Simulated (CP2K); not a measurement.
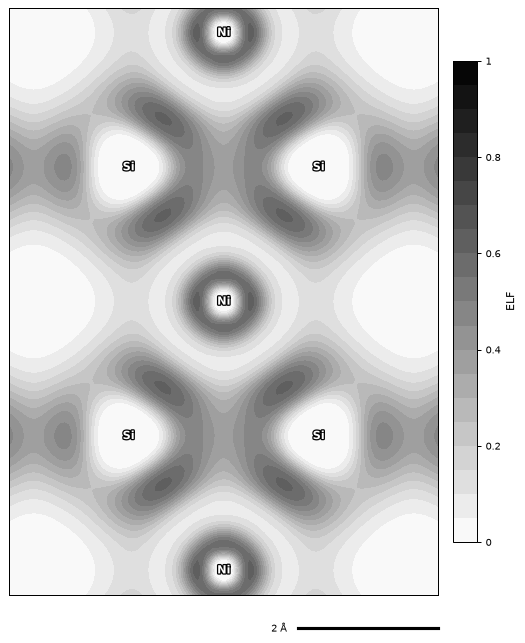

Figure. Si2Ni. ELF of the up spins on the (101̄) plane of the conventional cell.

Space group Fm-3m; computed pressure about 4 GPa in this cell; spin-polarised, but the moments vanished.

Method: Kohn-Sham DFT of a periodic cell, PBE, GTH-PBE with UZH-TZVP basis (short-range sets on d metals) in CP2K 2026.2.

In a pseudopotential calculation such maps are meaningful between the atoms, not at the nuclei.

```cif
data_structure
_symmetry_space_group_name_H-M 'P 1'
_symmetry_Int_Tables_number 1
_cell_length_a 5.4060
_cell_length_b 5.4060
_cell_length_c 5.4060
_cell_angle_alpha 90.000
_cell_angle_beta 90.000
_cell_angle_gamma 90.000
_cell_volume 157.99
loop_
_atom_site_label
_atom_site_type_symbol
_atom_site_fract_x
_atom_site_fract_y
_atom_site_fract_z
_atom_site_occupancy
Ni1 Ni 0.00000 0.50000 0.50000 1
Ni2 Ni 0.50000 0.00000 0.50000 1
Ni3 Ni 0.00000 0.00000 0.00000 1
Ni4 Ni 0.50000 0.50000 0.00000 1
Si1 Si 0.25000 0.75000 0.75000 1
Si2 Si 0.75000 0.25000 0.75000 1
Si3 Si 0.25000 0.25000 0.25000 1
Si4 Si 0.75000 0.75000 0.25000 1
Si5 Si 0.25000 0.25000 0.75000 1
Si6 Si 0.75000 0.75000 0.75000 1
Si7 Si 0.25000 0.75000 0.25000 1
Si8 Si 0.75000 0.25000 0.25000 1
```

Describe what can be read from this map.

Answer.
- Atoms in the plane: Ni and Si.
- Si–Ni (2.34 Å): the ELF peaks at about 0.60 in the valence shell of Si, 0.8 Å from its nucleus, and is about 0.30 at the midpoint.
- The features right at Ni lie inside the core regions, where the map follows smoothed inner orbitals and isn't to be read closely.

Cost: the PBE single point behind this (3 atoms in its input) took 2.2 min of wall time on 2 threads of Arm Neoverse V2. Command: `OMP_NUM_THREADS=2 cp2k.psmp -i si2ni_scf.inp -o si2ni_scf.out`. The host was shared, so the time is rough.
